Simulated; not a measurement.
# Si: phonon dispersion

Si, cubic, space group Fd3̄m (No. 227); a = 5.470 Å. Frequencies computed with PBE by linear response on a 4 × 4 × 4 mesh of wavevectors (a plane-wave cutoff of 420 eV and 12 × 12 × 12 k-points), at the computed lattice constants. The density of states beside it is slightly smoothed.

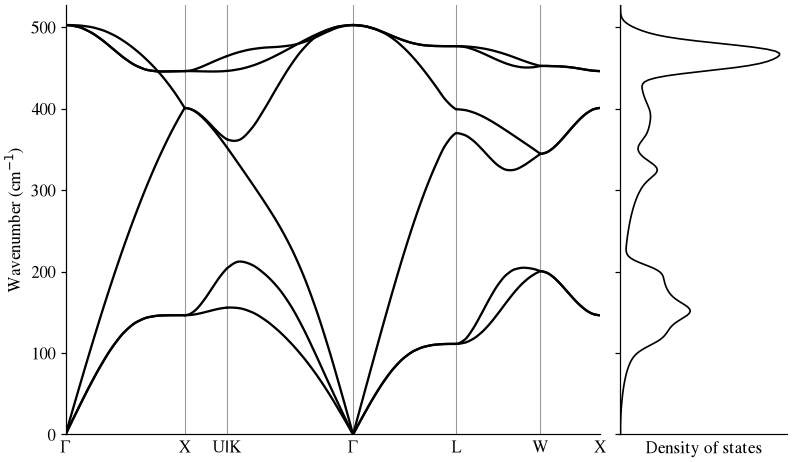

**How many atoms does the primitive cell hold, judging by the number of branches?** Two: there are 6 branches, three for each atom.

**What is the highest frequency on the path, in cm⁻¹ and in meV?** 503 cm⁻¹, which is 62.3 meV.

**What do the slopes of the acoustic branches at Γ tell?** The slopes of the acoustic branches next to Γ give speeds of sound towards X of 4.9 km/s for the two transverse waves and 8.3 km/s for the longitudinal one.

**Which of the acoustic branches coincide along a line from Γ?** Along Γ–X, for example, the two lowest branches coincide: they are the transverse acoustic pair, which reaches 146 cm⁻¹ at X.

The crystal structure behind this run, an ordinary form of Si, was measured under non-ambient conditions.

Cost of the run (DFPT phonons, PBE, Si, 2 atoms, k-mesh 12×12×12, cutoff 420 eV, q-mesh 4×4×4): 51 s of wall time on 4 threads of Arm Neoverse V1, shared host.
